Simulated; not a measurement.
# CH9NSi2: a spread of methods and bases, part 2 of 2

Gaussian basis; the settings change from run to run. Earlier steps stand in the parts before.

## 6. B3LYP/ANO-RCC-VTZP

This run has a point charge of 1.00 e beside it, D3(BJ) dispersion.

File in.yaml:

```yaml
crystal:
  periodic: [false, false, false]
  atoms:
    - {symbol: N, position_ang: [0.428071, 1.407129, -0.816894]}
    - {symbol: C, position_ang: [-0.383609, 0.379770, -0.142421]}
    - {symbol: Si, position_ang: [0.157964, 0.056945, 1.637381]}
    - {symbol: Si, position_ang: [-0.402938, -1.167991, -1.214652]}
    - {symbol: H, position_ang: [1.388315, 1.098697, -0.915049]}
    - {symbol: H, position_ang: [0.449372, 2.268037, -0.281987]}
    - {symbol: H, position_ang: [-1.426423, 0.722766, -0.121365]}
    - {symbol: H, position_ang: [-0.753356, -0.868852, 2.365188]}
    - {symbol: H, position_ang: [0.208796, 1.357766, 2.363813]}
    - {symbol: H, position_ang: [1.531046, -0.520438, 1.632427]}
    - {symbol: H, position_ang: [-1.065802, -0.907779, -2.518292]}
    - {symbol: H, position_ang: [1.002209, -1.593110, -1.465805]}
    - {symbol: H, position_ang: [-1.113348, -2.267642, -0.507444]}
basis:
  gaussian: {orbitals: ANO-RCC-VTZP, point_charges: [{charge: 1.00, position_ang: [5.052, -0.784, 0.874]}]}
hamiltonian: {xc: {name: B3LYP}, dispersion: d3bj}
```

Started as:

```console
$ dft run in.yaml --threads 4 --pin off --events-out ev --progress --plain --max-ram 10444MiB
```

What it wrote, cut to the lines that bear on the results:

```text
Functional definition: B3LYP
  name "B3LYP"
  cite "Stephens, Devlin, Chabalowski & Frisch, J. Phys. Chem. 98, 11623 (1994) doi:10.1021/j100096a001"
  cite "Becke, Phys. Rev. A 38, 3098 (1988) doi:10.1103/PhysRevA.38.3098"
  cite "Lee, Yang & Parr, Phys. Rev. B 37, 785 (1988) doi:10.1103/PhysRevB.37.785"
  cite "Vosko, Wilk & Nusair, Can. J. Phys. 58, 1200 (1980) doi:10.1139/p80-159"
[...]
1695 factors; their error is unknown
[...]
mean field -18466.20092480 eV, -678.6203671459 hartree, gradient 2.3e-5 eV, S^2 0.000000; 0 other end points of the search recorded, 0 dependent functions left out
reference -18466.20126677 eV, -678.6203797131 hartree; 25, 25 occupied and 229, 229 virtual orbitals, 1695 factors
Total energy: -18466.74396443 eV, -678.6403234842 hartree
Relativity: scalar
```

It took 3.3 s on 4 threads of Intel Xeon 6975P-C, shared host; peak memory 0.68 GiB.

## 7. PBEsol/cc-pVTZ-DK

Set apart from the defaults: charge +1, multiplicity 2, restricted open-shell orbitals, D3(BJ) dispersion, the search for lower states set to light.

in.yaml: that of step 6 with these lines changed.

```diff
@@ -17,3 +17,7 @@
 basis:
-  gaussian: {orbitals: ANO-RCC-VTZP, point_charges: [{charge: 1.00, position_ang: [5.052, -0.784, 0.874]}]}
-hamiltonian: {xc: {name: B3LYP}, dispersion: d3bj}
+  gaussian: {orbitals: cc-pVTZ-DK}
+total_charge: 1
+magnetization: {spin_polarized: false, initial_magnetization: 1}
+hamiltonian: {xc: {name: PBEsol}, dispersion: d3bj}
+scf: {lower_state_search: light}
+output: {forces: true}
```

The command is unchanged.

What it wrote, cut to the lines that bear on the results:

```text
Functional definition: PBEsol
  name "PBEsol"
  cite "Perdew et al., Phys. Rev. Lett. 100, 136406 (2008) doi:10.1103/PhysRevLett.100.136406"
  cite "Perdew, Burke & Ernzerhof, Phys. Rev. Lett. 77, 3865 (1996) doi:10.1103/PhysRevLett.77.3865"
  parent pbesol
[...]
1421 factors; their error is unknown
[...]
mean field -18403.02552658 eV, -676.2987140832 hartree, gradient 3.1e-5 eV, S^2 0.750000; 6 other end points of the search recorded, 0 dependent functions left out
[...]
reference -18403.02557640 eV, -676.2987159138 hartree; 25, 24 occupied and 229, 230 virtual orbitals, 1421 factors
Total energy: -18403.15140288 eV, -676.3033399518 hartree
Relativity: scalar
Atom 0 at     0.428071     1.407129    -0.816894 Å, force    -0.799490    -2.008337     2.821292 eV/Å
Atom 1 at    -0.383609     0.379770    -0.142421 Å, force    -0.013277     1.963684    -2.999910 eV/Å
[...]
Atom 3 at    -0.402938    -1.167991    -1.214652 Å, force     0.292074    -1.745002    -0.365802 eV/Å
Atom 4 at     1.388315     1.098697    -0.915049 Å, force     0.721830    -0.277389    -0.708466 eV/Å
Atom 5 at     0.449372     2.268037    -0.281987 Å, force    -0.498655     1.237936    -0.350915 eV/Å
Atom 6 at    -1.426423     0.722766    -0.121365 Å, force    -0.251798     0.464810     0.485196 eV/Å
Atom 7 at    -0.753356    -0.868852     2.365188 Å, force    -0.379193    -0.130950    -0.368769 eV/Å
Atom 8 at     0.208796     1.357766     2.363813 Å, force    -0.106216     0.266275    -0.231607 eV/Å
Atom 9 at     1.531046    -0.520438     1.632427 Å, force     0.089440    -0.030348    -0.262150 eV/Å
Atom 10 at    -1.065802    -0.907779    -2.518292 Å, force    -0.176731     0.405084    -0.096346 eV/Å
Atom 11 at     1.002209    -1.593110    -1.465805 Å, force     0.196027     0.125766     0.041807 eV/Å
Atom 12 at    -1.113348    -2.267642    -0.507444 Å, force    -0.086963     0.084035     0.233920 eV/Å
Dipole moment:     0.123839     0.549542    -0.015261 e Å
```

It took 6 s on 4 threads of Intel Xeon 6975P-C, shared host; peak memory 0.59 GiB.

Largest force 3.585 eV/Å.

## 8. r2SCAN/def2-TZVP

This run has coordinates scaled by 0.92, density fitting with def2-universal-jkfit, high accuracy, the search for lower states set to off.

File in.yaml:

```yaml
crystal:
  periodic: [false, false, false]
  atoms:
    - {symbol: N, position_ang: [0.393825, 1.294559, -0.751542]}
    - {symbol: C, position_ang: [-0.352920, 0.349389, -0.131027]}
    - {symbol: Si, position_ang: [0.145327, 0.052389, 1.506390]}
    - {symbol: Si, position_ang: [-0.370703, -1.074552, -1.117480]}
    - {symbol: H, position_ang: [1.277250, 1.010801, -0.841845]}
    - {symbol: H, position_ang: [0.413422, 2.086594, -0.259428]}
    - {symbol: H, position_ang: [-1.312309, 0.664945, -0.111655]}
    - {symbol: H, position_ang: [-0.693088, -0.799344, 2.175973]}
    - {symbol: H, position_ang: [0.192093, 1.249145, 2.174708]}
    - {symbol: H, position_ang: [1.408562, -0.478803, 1.501832]}
    - {symbol: H, position_ang: [-0.980538, -0.835156, -2.316829]}
    - {symbol: H, position_ang: [0.922033, -1.465661, -1.348540]}
    - {symbol: H, position_ang: [-1.024280, -2.086230, -0.466848]}
basis:
  gaussian: {orbitals: def2-TZVP, fitting: {mean_field: def2-universal-jkfit}}
hamiltonian: {xc: {name: r2SCAN}}
accuracy: high
scf: {lower_state_search: off}
```

Same command.

What it wrote, cut to the lines that bear on the results:

```text
Functional definition: r2SCAN
  name "r2SCAN"
  cite "Furness, Kaplan, Ning, Perdew & Sun, J. Phys. Chem. Lett. 11, 8208 (2020) doi:10.1021/acs.jpclett.0c02405"
  cite "Furness, Kaplan, Ning, Perdew & Sun, J. Phys. Chem. Lett. 11, 9248 (2020) doi:10.1021/acs.jpclett.0c03077"
  parent r2scan
[...]
570 factors; integrals over basis functions are off by at most 4.6e-1 eV
[...]
mean field -18424.50979600 eV, -677.0882464216 hartree, gradient 1.5e-8 eV, S^2 0.000000; 0 other end points of the search recorded, 0 dependent functions left out
reference -18424.50979707 eV, -677.0882464611 hartree; 25, 25 occupied and 165, 165 virtual orbitals, 570 factors
Total energy: -18424.50979707 eV, -677.0882464611 hartree
Checks for a lower state left out: stability, starts, cluster_reference, orbital_swaps, neighbouring_geometries, increment
```

Run time: 1.9 s. Hardware: 4 threads of Intel Xeon 6975P-C, shared host.

## 9. PBE0/def2-TZVPD

Set apart from the defaults: multiplicity 3, a point charge of 2.00 e beside it, the search for lower states set to off.

File in.yaml:

```yaml
crystal:
  periodic: [false, false, false]
  atoms:
    - {symbol: N, position_ang: [0.428071, 1.407129, -0.816894]}
    - {symbol: C, position_ang: [-0.383609, 0.379770, -0.142421]}
    - {symbol: Si, position_ang: [0.157964, 0.056945, 1.637381]}
    - {symbol: Si, position_ang: [-0.402938, -1.167991, -1.214652]}
    - {symbol: H, position_ang: [1.388315, 1.098697, -0.915049]}
    - {symbol: H, position_ang: [0.449372, 2.268037, -0.281987]}
    - {symbol: H, position_ang: [-1.426423, 0.722766, -0.121365]}
    - {symbol: H, position_ang: [-0.753356, -0.868852, 2.365188]}
    - {symbol: H, position_ang: [0.208796, 1.357766, 2.363813]}
    - {symbol: H, position_ang: [1.531046, -0.520438, 1.632427]}
    - {symbol: H, position_ang: [-1.065802, -0.907779, -2.518292]}
    - {symbol: H, position_ang: [1.002209, -1.593110, -1.465805]}
    - {symbol: H, position_ang: [-1.113348, -2.267642, -0.507444]}
basis:
  gaussian: {orbitals: def2-TZVPD, point_charges: [{charge: 2.00, position_ang: [4.775, 0.058, 0.024]}]}
magnetization: {spin_polarized: true, initial_magnetization: 2}
hamiltonian: {xc: {name: PBE0}}
scf: {lower_state_search: off}
```

The command is unchanged.

What it wrote, cut to the lines that bear on the results:

```text
Functional definition: PBE0
  name "PBE0"
  cite "Adamo & Barone, J. Chem. Phys. 110, 6158 (1999) doi:10.1063/1.478522"
  cite "Perdew, Burke & Ernzerhof, Phys. Rev. Lett. 77, 3865 (1996) doi:10.1103/PhysRevLett.77.3865"
  parent pbe
[...]
1404 factors; their error is unknown
[...]
a density is far from that of the atoms, so the factors are made again for it
1769 factors; integrals over basis functions are off by at most 1.3e-3 eV
mean field -18419.44734237 eV, -676.9022046823 hartree, gradient 2.5e-6 eV, S^2 2.005868; 0 other end points of the search recorded, 0 dependent functions left out
reference -18419.44739712 eV, -676.9022066945 hartree; 26, 24 occupied and 215, 217 virtual orbitals, 1769 factors
Total energy: -18419.44739712 eV, -676.9022066945 hartree
Checks for a lower state left out: stability, starts, cluster_reference, orbital_swaps, neighbouring_geometries, increment
```

Run time: 5.5 s. Hardware: 4 threads of Intel Xeon 6975P-C, shared host; peak memory 0.84 GiB.

⟨S²⟩ 2.006.

## 10. wPBEh/6-31G

Options: atoms shaken by 0.03 Å, relativity set to none.

File in.yaml:

```yaml
crystal:
  periodic: [false, false, false]
  atoms:
    - {symbol: N, position_ang: [0.466350, 1.386795, -0.836097]}
    - {symbol: C, position_ang: [-0.381388, 0.366328, -0.104721]}
    - {symbol: Si, position_ang: [0.207576, 0.039160, 1.619694]}
    - {symbol: Si, position_ang: [-0.429009, -1.166369, -1.165891]}
    - {symbol: H, position_ang: [1.373731, 1.096869, -0.908356]}
    - {symbol: H, position_ang: [0.462581, 2.265757, -0.254357]}
    - {symbol: H, position_ang: [-1.429918, 0.728551, -0.137236]}
    - {symbol: H, position_ang: [-0.774403, -0.935060, 2.401304]}
    - {symbol: H, position_ang: [0.138574, 1.407544, 2.346254]}
    - {symbol: H, position_ang: [1.491353, -0.457163, 1.643779]}
    - {symbol: H, position_ang: [-1.023542, -0.900825, -2.525523]}
    - {symbol: H, position_ang: [1.042644, -1.654029, -1.424769]}
    - {symbol: H, position_ang: [-1.116195, -2.256837, -0.481902]}
basis:
  gaussian: {orbitals: 6-31G}
hamiltonian: {xc: {name: wPBEh}, pseudopotentials: {relativity: none}}
output: {forces: true}
```

Launched as before.

What it wrote, cut to the lines that bear on the results:

```text
Functional definition: wPBEh
  name "wPBEh"
  cite "Heyd, Scuseria & Ernzerhof, J. Chem. Phys. 118, 8207 (2003) doi:10.1063/1.1564060"
  cite "Krukau, Vydrov, Izmaylov & Scuseria, J. Chem. Phys. 125, 224106 (2006) doi:10.1063/1.2404663"
  cite "Heyd & Scuseria, J. Chem. Phys. 120, 7274 (2004) doi:10.1063/1.1668634"
  cite "Ernzerhof & Perdew, J. Chem. Phys. 109, 3313 (1998) doi:10.1063/1.476928"
  cite "Perdew, Burke & Ernzerhof, Phys. Rev. Lett. 77, 3865 (1996) doi:10.1103/PhysRevLett.77.3865"
  parent pbe
[...]
827 factors; integrals over basis functions are off by at most 2.2e-4 eV
143 factors; integrals over basis functions are off by at most 3.9e-7 eV
[...]
mean field -18415.23990076 eV, -676.7475840549 hartree, gradient 2.0e-5 eV, S^2 0.000000; 0 other end points of the search recorded, 0 dependent functions left out
[...]
Atom 3 at    -0.429009    -1.166369    -1.165891 Å, force     1.370364    -0.625741    -1.457834 eV/Å
Atom 4 at     1.373731     1.096869    -0.908356 Å, force     3.264131    -1.176166    -0.535348 eV/Å
Atom 5 at     0.462581     2.265757    -0.254357 Å, force    -0.053698    -0.795392    -1.069147 eV/Å
Atom 6 at    -1.429918     0.728551    -0.137236 Å, force     0.444186     0.021209     0.304320 eV/Å
Atom 7 at    -0.774403    -0.935060     2.401304 Å, force     0.773403     0.642228    -0.521772 eV/Å
Atom 8 at     0.138574     1.407544     2.346254 Å, force     0.203355    -0.586517    -0.172845 eV/Å
Atom 9 at     1.491353    -0.457163     1.643779 Å, force     2.677690    -1.004327     0.024345 eV/Å
Atom 10 at    -1.023542    -0.900825    -2.525523 Å, force    -0.066285    -0.027030     0.147077 eV/Å
Atom 11 at     1.042644    -1.654029    -1.424769 Å, force    -0.808574     0.309445     0.191843 eV/Å
Atom 12 at    -1.116195    -2.256837    -0.481902 Å, force    -0.490784    -0.635312     0.359635 eV/Å
Dipole moment:     0.089131     0.071418     0.205559 e Å
```

Run time: 0.75 s. Hardware: 4 threads of Intel Xeon 6975P-C, shared host.

Largest force 4.484 eV/Å, dipole 1.13 D.

## 11. All runs side by side

```csv
level,charge,multiplicity,geometry,functions,energy (eV),time
RPBE/def2-mTZVP,0,1,"shaken, point charge",109,-18427.600,2.2 s
PBE0/def2-mTZVP,0,1,"shaken, point charge",109,-18408.801,0.9 s
BLYP/cc-pVTZ-DK,0,1,relaxed,254,-18463.292,7.5 s
wB97M-V/def2-SVPD,0,1,scaled,160,-18415.672,3.5 s
B3LYP/ANO-RCC-VTZP,0,1,"relaxed, point charge",254,-18466.744,3.3 s
PBEsol/cc-pVTZ-DK,1,2,relaxed,254,-18403.151,6 s
r2SCAN/def2-TZVP,0,1,scaled,190,-18424.510,1.9 s
PBE0/def2-TZVPD,0,3,"relaxed, point charge",241,-18419.447,5.5 s
wPBEh/6-31G,0,1,shaken,62,-18415.240,0.75 s
```

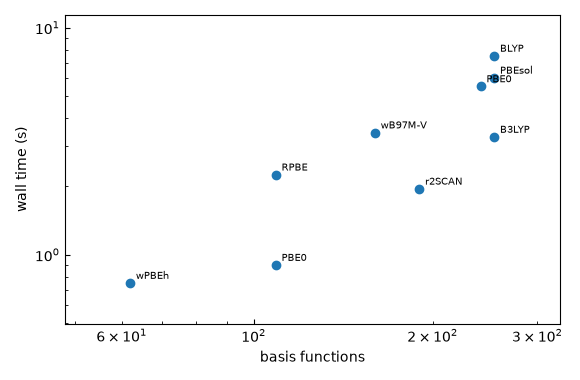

Wall time against the number of basis functions (shared host).

## 12. Outcome

What follows sums up all 2 parts.

| quantity | value |
| --- | --- |
| runs | 9 |
| quickest | wPBEh/6-31G, 0.75 s |
| slowest | BLYP/cc-pVTZ-DK, 7.5 s |

What this shows: The runs differ in state or geometry as well as level, so their energies can't be set against each other. Run time spans a factor of 10, from wPBEh/6-31G to BLYP/cc-pVTZ-DK. The jobs differ in tasks and options as well as level.
